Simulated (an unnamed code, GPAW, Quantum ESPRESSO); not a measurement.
# Monolayer MgCl2: surface electronic structure, part 5 of 8

Wanted: the bands by layer, the work function or ionisation potential, and valence spectra of monolayer MgCl2.

unnamed code, Quantum ESPRESSO 7.5 and GPAW 26.7.0; DFT, LDA, plane-wave PAW, default files, scalar-relativistic (the session's first sound run).

So far. Step 2 (The crystal that the slab is cut from): At this lattice the functional leaves a pressure of -3.1 GPa, which narrows the bands against the functional's own equilibrium. Step 4 (Layer-resolved bands, DOS and potential): The largest force component on a free atom is 0.078 eV/Å. The relaxation held a dispersion term that this run leaves out, so the two needn't agree; the term doesn't enter the levels.

## Step 7: Projected DOS and spectra

Level of this step: DFT, LDA, plane waves, ultrasoft GBRV pseudopotentials, scalar-relativistic (Quantum ESPRESSO).

projwfc.x splits the states by atom and shell, which the spectra need, since each shell has its own cross section.

File projwfc.in:

```
&projwfc
  prefix = 'pes'
  outdir = './tmp'
  filpdos = 'pes'
  ngauss = 0
  degauss = 0.00882
  DeltaE = 0.05
  Emin = -31.51
  Emax = 10.49
/
```

Run with:

```
$ OMP_NUM_THREADS=1 mpirun -n 4 projwfc.x -in projwfc.in > projwfc.out
```

Output:

```text
[banner, memory and clock lines left out]
Program PROJWFC v.7.5 starts

          URL

     ./tmp/pes.save/

     IMPORTANT: XC functional enforced from input :
     Exchange-correlation= PZ
                           (   1   1   0   0   0   0   0)
     Any further DFT definition will be discarded
     Please, verify this is what you really want

     negative rho (up, down):  5.620E-02 0.000E+00

     Gaussian broadening (read from input): ngauss,degauss=   0    0.008820

     Calling projwave ....
     one sub-group per band group will be used

     linear algebra parallelized on   4 procs

  Problem Sizes
  natomwfc =           26
  nx       =           13
  nbnd     =           34
  nkstot   =           15
  npwx     =         2824
  nkb      =          110

     Atomic states used for projection
     (read from pseudopotential files):

     state #   1: atom   1 (Cl ), wfc  1 (l=0 m= 1)
     state #   2: atom   1 (Cl ), wfc  2 (l=1 m= 1)
     state #   3: atom   1 (Cl ), wfc  2 (l=1 m= 2)
     state #   4: atom   1 (Cl ), wfc  2 (l=1 m= 3)
     state #   5: atom   2 (Cl ), wfc  1 (l=0 m= 1)
     state #   6: atom   2 (Cl ), wfc  2 (l=1 m= 1)
     state #   7: atom   2 (Cl ), wfc  2 (l=1 m= 2)
     state #   8: atom   2 (Cl ), wfc  2 (l=1 m= 3)
     state #   9: atom   3 (Mg ), wfc  1 (l=0 m= 1)
     state #  10: atom   3 (Mg ), wfc  2 (l=1 m= 1)
     state #  11: atom   3 (Mg ), wfc  2 (l=1 m= 2)
     state #  12: atom   3 (Mg ), wfc  2 (l=1 m= 3)
     state #  13: atom   3 (Mg ), wfc  3 (l=0 m= 1)
     state #  14: atom   4 (Mg ), wfc  1 (l=0 m= 1)
     state #  15: atom   4 (Mg ), wfc  2 (l=1 m= 1)
     state #  16: atom   4 (Mg ), wfc  2 (l=1 m= 2)
     state #  17: atom   4 (Mg ), wfc  2 (l=1 m= 3)
     state #  18: atom   4 (Mg ), wfc  3 (l=0 m= 1)
     state #  19: atom   5 (Cl ), wfc  1 (l=0 m= 1)
     state #  20: atom   5 (Cl ), wfc  2 (l=1 m= 1)
     state #  21: atom   5 (Cl ), wfc  2 (l=1 m= 2)
     state #  22: atom   5 (Cl ), wfc  2 (l=1 m= 3)
     state #  23: atom   6 (Cl ), wfc  1 (l=0 m= 1)
     state #  24: atom   6 (Cl ), wfc  2 (l=1 m= 1)
     state #  25: atom   6 (Cl ), wfc  2 (l=1 m= 2)
     state #  26: atom   6 (Cl ), wfc  2 (l=1 m= 3)

 k =   0.0000000000  0.0000000000  0.0000000000
==== e(   1) =   -77.68679 eV ====
     psi = 0.497*[#   9]+0.497*[#  14]+0.001*[#   2]+0.001*[#  13]+0.001*[#  18]
          +0.001*[#  24]
    |psi|^2 = 1.000
==== e(   2) =   -77.68446 eV ====
     psi = 0.497*[#   9]+0.497*[#  14]+0.001*[#   7]+0.001*[#  21]+0.001*[#   3]
          +0.001*[#  25]
    |psi|^2 = 1.000
==== e(   3) =   -45.16768 eV ====
     psi = 0.402*[#  11]+0.402*[#  16]+0.097*[#  10]+0.097*[#  15]
    |psi|^2 = 1.000
==== e(   4) =   -45.14215 eV ====
     psi = 0.318*[#  11]+0.318*[#  16]+0.182*[#  10]+0.182*[#  15]
    |psi|^2 = 1.000
==== e(   5) =   -45.13909 eV ====
     psi = 0.500*[#  12]+0.500*[#  17]
    |psi|^2 = 1.000
==== e(   6) =   -45.13586 eV ====
     psi = 0.500*[#  12]+0.500*[#  17]
    |psi|^2 = 1.000
==== e(   7) =   -45.08850 eV ====
     psi = 0.402*[#  10]+0.402*[#  15]+0.096*[#  11]+0.096*[#  16]
    |psi|^2 = 1.000
==== e(   8) =   -45.07500 eV ====
     psi = 0.318*[#  10]+0.318*[#  15]+0.182*[#  11]+0.182*[#  16]
    |psi|^2 = 1.000
==== e(   9) =   -18.99402 eV ====
     psi = 0.338*[#   5]+0.338*[#  19]+0.123*[#  13]+0.123*[#  18]+0.035*[#   1]
          +0.035*[#  23]+0.001*[#   2]+0.001*[#   6]+0.001*[#  20]+0.001*[#  24]

    |psi|^2 = 0.999
==== e(  10) =   -18.53322 eV ====
     psi = 0.496*[#   5]+0.496*[#  19]
    |psi|^2 = 0.996
==== e(  11) =   -17.44307 eV ====
     psi = 0.491*[#   1]+0.491*[#  23]+0.004*[#   6]+0.004*[#  20]+0.003*[#   2]
          +0.003*[#  24]
    |psi|^2 = 0.997
==== e(  12) =   -17.28821 eV ====
     psi = 0.412*[#   1]+0.412*[#  23]+0.075*[#   5]+0.075*[#  19]+0.012*[#  13]
          +0.012*[#  18]
    |psi|^2 = 0.998
==== e(  13) =    -8.87036 eV ====
     psi = 0.281*[#   7]+0.281*[#  21]+0.120*[#  13]+0.120*[#  18]+0.095*[#   3]
          +0.095*[#  25]
    |psi|^2 = 0.995
==== e(  14) =    -7.98380 eV ====
     psi = 0.267*[#   6]+0.267*[#  20]+0.148*[#   2]+0.148*[#  24]+0.043*[#  13]
          +0.043*[#  18]+0.021*[#   5]+0.021*[#  19]+0.014*[#   1]+0.014*[#  23]
          +0.002*[#   9]+0.002*[#  14]
    |psi|^2 = 0.989
==== e(  15) =    -7.47793 eV ====
     psi = 0.314*[#   7]+0.314*[#  21]+0.178*[#   3]+0.178*[#  25]
    |psi|^2 = 0.984
==== e(  16) =    -7.14067 eV ====
     psi = 0.284*[#   6]+0.284*[#  20]+0.192*[#   2]+0.192*[#  24]+0.007*[#   1]
          +0.007*[#  23]+0.002*[#   5]+0.002*[#  19]
    |psi|^2 = 0.972
[...]
psi = 0.457*[#   8]+0.457*[#  22]+0.034*[#   4]+0.034*[#  26]
[...]
psi = 0.495*[#   8]+0.495*[#  22]
[...]
psi = 0.290*[#   2]+0.290*[#  24]+0.206*[#   6]+0.206*[#  20]
[...]
psi = 0.294*[#   2]+0.294*[#  24]+0.196*[#   6]+0.196*[#  20]+0.002*[#  13]
          +0.002*[#  18]+0.002*[#   1]+0.002*[#  23]
[...]
psi = 0.312*[#   3]+0.312*[#  25]+0.181*[#   7]+0.181*[#  21]
[...]
psi = 0.364*[#   3]+0.364*[#  25]+0.130*[#   7]+0.130*[#  21]
[...]
psi = 0.495*[#   4]+0.495*[#  26]
[...]
psi = 0.462*[#   4]+0.462*[#  26]+0.036*[#   8]+0.036*[#  22]
[...]
psi = 0.291*[#  13]+0.291*[#  18]+0.060*[#   5]+0.060*[#  19]+0.044*[#   2]
          +0.044*[#  24]+0.033*[#   1]+0.033*[#  23]+0.026*[#   6]+0.026*[#  20]

[...]
psi = 0.001*[#   2]+0.002*[#   5]+0.002*[#  19]+0.001*[#  24]+0.001*[#   6]
          +0.001*[#  20]
[...]
psi = 0.243*[#  13]+0.243*[#  18]+0.071*[#   7]+0.071*[#  21]+0.023*[#   3]
          +0.023*[#  25]+0.002*[#   9]+0.002*[#  14]
[...]
psi = 0.008*[#  13]+0.008*[#  18]+0.002*[#   6]+0.002*[#  20]
[...]
psi = 0.001*[#   2]+0.001*[#  24]
[...]
psi = 0.006*[#  13]+0.006*[#  18]+0.001*[#   5]+0.001*[#  19]
[...]
psi = 0.004*[#   2]+0.004*[#  24]+0.001*[#   6]+0.001*[#  20]
[...]
psi = 0.001*[#  13]+0.001*[#  18]
[...]
k =   0.0000000000  0.2192196351  0.0000000000
[...]
psi = 0.497*[#   9]+0.497*[#  14]+0.001*[#   2]+0.001*[#  24]
[...]
psi = 0.497*[#   9]+0.497*[#  14]+0.001*[#   7]+0.001*[#  21]+0.001*[#   3]
          +0.001*[#  13]+0.001*[#  18]+0.001*[#  25]
[...]
psi = 0.402*[#  11]+0.402*[#  16]+0.097*[#  10]+0.097*[#  15]
[...]
+0.005*[#   5]+0.005*[#  19]+0.003*[#   1]+0.003*[#  23]
[...]
+0.001*[#   5]+0.001*[#  19]
[...]
+0.015*[#   3]+0.015*[#  25]+0.011*[#   7]+0.011*[#  21]
[...]
+0.006*[#   2]+0.006*[#  24]+0.001*[#   1]+0.001*[#  23]
[...]
+0.002*[#   3]+0.002*[#  25]
[...]
+0.002*[#   3]+0.002*[#  25]+0.001*[#   5]+0.001*[#  19]
[...]
k =   0.2500000000  0.2192196351  0.0000000000
[...]
+0.002*[#   2]+0.002*[#  24]+0.002*[#  13]+0.002*[#  18]
[...]
+0.014*[#   4]+0.014*[#  26]+0.002*[#  13]+0.002*[#  18]
[...]
+0.003*[#   4]+0.003*[#  26]+0.001*[#  13]+0.001*[#  18]
[...]
+0.001*[#   7]+0.001*[#  21]
[...]
+0.001*[#   2]+0.001*[#  24]
[...]
+0.001*[#  20]+0.001*[#  25]
[...]
+0.002*[#  20]+0.002*[#  23]+0.001*[#   5]+0.001*[#  19]
[...]
k =   0.2500000000  0.4384392701  0.0000000000
[...]
+0.001*[#   4]+0.001*[#  26]
[...]
+0.001*[#   5]+0.001*[#  19]
[...]
k =   0.2500000000  0.6576589052  0.0000000000
[...]
+0.005*[#  13]+0.005*[#  18]
[...]
k =   0.2500000000 -0.8768785403  0.0000000000
[...]
k =  -0.5000000000  0.0000000000  0.0000000000
[...]
k =  -0.5000000000  0.2192196351  0.0000000000
[...]
+0.002*[#  13]+0.002*[#  18]+0.001*[#   4]+0.001*[#  26]
[...]
+0.002*[#  13]+0.002*[#  18]+0.001*[#   4]+0.001*[#  26]
[...]
+0.001*[#   7]+0.001*[#  21]
[...]
+0.001*[#   7]+0.001*[#  21]
[...]
k =  -0.5000000000  0.4384392701  0.0000000000
[...]
+0.002*[#   1]+0.002*[#  23]+0.001*[#   2]+0.001*[#  24]
[...]
+0.002*[#   1]+0.002*[#  23]+0.001*[#   2]+0.001*[#  24]
[...]
+0.004*[#   4]+0.004*[#  26]+0.002*[#   5]+0.002*[#  19]
[...]
+0.004*[#   4]+0.004*[#  26]+0.002*[#   5]+0.002*[#  19]
[...]
+0.003*[#   7]+0.003*[#  21]+0.002*[#  13]+0.002*[#  18]
[...]
+0.003*[#   7]+0.003*[#  21]+0.002*[#  13]+0.002*[#  18]
[...]
k =  -0.5000000000  0.6576589052  0.0000000000
[...]
psi = 0.498*[#   9]+0.498*[#  14]
[...]
psi = 0.498*[#   9]+0.498*[#  14]
[...]
psi = 0.499*[#  12]+0.499*[#  17]
[...]
psi = 0.499*[#  12]+0.499*[#  17]
[...]
+0.008*[#  19]+0.002*[#   2]+0.002*[#  24]
[...]
+0.008*[#  19]+0.002*[#   2]+0.002*[#  24]
[...]
+0.004*[#   6]+0.004*[#  20]
[...]
+0.004*[#   6]+0.004*[#  20]
[...]
+0.002*[#   3]+0.002*[#  25]
[...]
+0.002*[#   3]+0.002*[#  25]
[...]
+0.002*[#  20]+0.001*[#   9]+0.001*[#  14]
[...]
+0.002*[#  20]+0.001*[#   9]+0.001*[#  14]
[...]
+0.003*[#  20]+0.002*[#   3]+0.002*[#  25]
[...]
+0.003*[#  20]+0.002*[#   3]+0.002*[#  25]
[...]
k =  -0.5000000000 -0.8768785403  0.0000000000
[...]
psi = 0.497*[#   9]+0.497*[#  14]
[...]
psi = 0.497*[#   9]+0.497*[#  14]
[...]
psi = 0.499*[#  12]+0.499*[#  17]
[...]
psi = 0.499*[#  12]+0.499*[#  17]
[...]
psi = 0.366*[#  10]+0.366*[#  15]+0.133*[#  11]+0.133*[#  16]
[...]
psi = 0.366*[#  10]+0.366*[#  15]+0.133*[#  11]+0.133*[#  16]
[...]
psi = 0.496*[#   5]+0.496*[#  19]+0.002*[#   6]+0.002*[#  20]
[...]
psi = 0.496*[#   5]+0.496*[#  19]+0.002*[#   6]+0.002*[#  20]
[...]
+0.028*[#  25]+0.027*[#   2]+0.027*[#  24]+0.008*[#   1]+0.008*[#  23]

[...]
+0.028*[#  25]+0.027*[#   2]+0.027*[#  24]+0.008*[#   1]+0.008*[#  23]

[...]
+0.107*[#  20]+0.003*[#   5]+0.003*[#  19]
[...]
+0.107*[#  20]+0.003*[#   5]+0.003*[#  19]
[...]
+0.010*[#  26]
[...]
+0.010*[#  26]
[...]
+0.005*[#  22]+0.003*[#   1]+0.003*[#  23]+0.002*[#  13]+0.002*[#  18]

[...]
+0.005*[#  22]+0.003*[#   1]+0.003*[#  23]+0.002*[#  13]+0.002*[#  18]

[...]
+0.085*[#  22]+0.011*[#  13]+0.011*[#  18]+0.001*[#   1]+0.001*[#  23]

[...]
+0.085*[#  22]+0.011*[#  13]+0.011*[#  18]+0.001*[#   1]+0.001*[#  23]

[...]
psi = 0.350*[#   4]+0.350*[#  26]+0.090*[#   6]+0.090*[#  20]+0.056*[#   7]
          +0.056*[#  21]
[...]
psi = 0.350*[#   4]+0.350*[#  26]+0.090*[#   6]+0.090*[#  20]+0.056*[#   7]
          +0.056*[#  21]
[...]
psi = 0.273*[#  13]+0.273*[#  18]+0.023*[#   8]+0.023*[#  22]+0.022*[#   2]
          +0.022*[#  24]+0.011*[#   1]+0.011*[#   3]+0.011*[#  23]+0.011*[#  25]
          +0.001*[#   9]+0.001*[#  14]
[...]
psi = 0.273*[#  13]+0.273*[#  18]+0.023*[#   8]+0.023*[#  22]+0.022*[#   2]
          +0.022*[#  24]+0.011*[#   1]+0.011*[#   3]+0.011*[#  23]+0.011*[#  25]
          +0.001*[#   9]+0.001*[#  14]
[...]
==== e(  27) =     2.31043 eV ====
     psi = 0.006*[#   7]+0.006*[#  21]+0.002*[#   6]+0.002*[#  20]
    |psi|^2 = 0.017
==== e(  28) =     2.31043 eV ====
     psi = 0.006*[#   7]+0.006*[#  21]+0.002*[#   6]+0.002*[#  20]
    |psi|^2 = 0.017
==== e(  29) =     3.38402 eV ====
     psi = 0.019*[#  13]+0.019*[#  18]+0.013*[#   8]+0.013*[#  22]+0.010*[#   2]
          +0.010*[#  24]
    |psi|^2 = 0.085
==== e(  30) =     3.38402 eV ====
     psi = 0.019*[#  13]+0.019*[#  18]+0.013*[#   8]+0.013*[#  22]+0.010*[#   2]
          +0.010*[#  24]
    |psi|^2 = 0.085
==== e(  31) =     4.53582 eV ====
     psi = 0.003*[#   6]+0.003*[#  20]+0.003*[#   4]+0.003*[#  26]
    |psi|^2 = 0.013
==== e(  32) =     4.53582 eV ====
     psi = 0.003*[#   6]+0.003*[#  20]+0.003*[#   4]+0.003*[#  26]
    |psi|^2 = 0.013
==== e(  33) =     6.18817 eV ====
     psi = 0.011*[#  13]+0.011*[#  18]+0.003*[#   2]+0.003*[#  24]+0.002*[#   8]
          +0.002*[#  22]
    |psi|^2 = 0.036
==== e(  34) =     6.18821 eV ====
     psi = 0.011*[#  13]+0.011*[#  18]+0.003*[#   2]+0.003*[#  24]+0.002*[#   8]
          +0.002*[#  22]
    |psi|^2 = 0.036

Lowdin Charges:

     Atom #   1: total charge =   7.6317, s =  1.9371,
     Atom #   1: total charge =   7.6317, p =  5.6947, pz=  1.8646, px=  1.8604, py=  1.9696,
     Atom #   2: total charge =   7.6212, s =  1.9311,
     Atom #   2: total charge =   7.6212, p =  5.6901, pz=  1.9378, px=  1.8787, py=  1.8736,
     Atom #   3: total charge =   8.5502, s =  2.5505,
     Atom #   3: total charge =   8.5502, p =  5.9998, pz=  2.0000, px=  1.9999, py=  1.9999,
     Atom #   4: total charge =   8.5502, s =  2.5505,
     Atom #   4: total charge =   8.5502, p =  5.9998, pz=  2.0000, px=  1.9999, py=  1.9999,
     Atom #   5: total charge =   7.6212, s =  1.9311,
     Atom #   5: total charge =   7.6212, p =  5.6901, pz=  1.9378, px=  1.8787, py=  1.8736,
     Atom #   6: total charge =   7.6317, s =  1.9371,
     Atom #   6: total charge =   7.6317, p =  5.6947, pz=  1.8646, px=  1.8604, py=  1.9696,
     Spilling Parameter:   0.0082
```

This step gave:

| Property | Result |
| --- | --- |
| gap from the DOS mesh | 4.595 eV |
| share of occupied states in no projected shell | 0.0119 of the occupied states in the window |

The DOS has structure finer than the step of the table below, so its rows give means over 2 eV, whole bins alone (the curve runs from -16.8 to 8.25 eV). Peaks (eV: height): total -14.5: 6.86, -13.3: 13.3, -1.5: 13, 7.9: 6.84; Cl 3p -3.6: 4.83, -2.7: 5.90, -1.5: 12.8, -0.4: 3.64; Mg 3s -14.8: 0.530, -4.1: 0.687, 5.0: 0.565, 6.1: 2.49; Mg 3p* 6.3: 3.15, 6.9: 5.58, 7.3: 6.16, 7.9: 6.59; Cl 3s -14.4: 6.53, -13.3: 12.7.

* holds the states left over by the projection beside any projected weight of its own. DOS against E, zero at the valence-band maximum; means over each step; values in states/eV/cell:

| E (eV) | total | Cl 3p | Mg 3s | Mg 3p* | Cl 3s |
| --- | --- | --- | --- | --- | --- |
| -14 | 3.92 | 0.0293 | 0.197 | 0.00178 | 3.68 |
| -12 | 0.0445 | 2.9e-4 | 0.00122 | 2.9e-5 | 0.0428 |
| -10 | 0 | 0 | 0 | 0 | 0 |
| -8 | 0 | 0 | 0 | 0 | 0 |
| -6 | 0.0810 | 0.0634 | 0.0143 | 8.6e-4 | 0.00252 |
| -4 | 3.86 | 3.40 | 0.286 | 0.0767 | 0.0910 |
| -2 | 6.87 | 6.70 | 0.0499 | 0.107 | 0.0178 |
| 0 | 1.19 | 1.18 | 0.00115 | 0.0112 | 0.00190 |
| 2 | 0 | 0 | 0 | 0 | 0 |
| 4 | 0.0578 | 0.00886 | 0.0331 | 0.00577 | 0.00999 |
| 6 | 3.17 | 0.353 | 1.07 | 1.66 | 0.0952 |

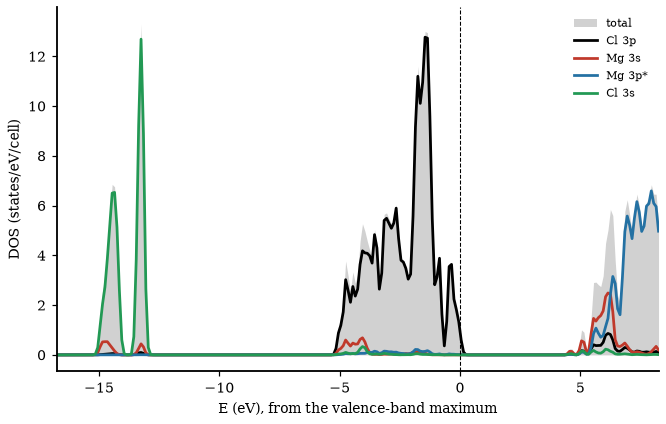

DOS against E.

[end of part 5 of 8]

[Logs are printed without paths, hosts, clocks, repeated set-up lines and the standing remarks that a program may print on its own settings, such as how far it seeks lower states.]

[Hosts, paths, dates, database ids (printed as entryN), source tags and the programs' standing remarks are cut or masked in the printed files.]

[Maps of the electrostatic potential energy from the unnamed code leave out the sawtooth potential of an applied field or a dipole correction, so their vacuum need not be flat; work functions include it.]
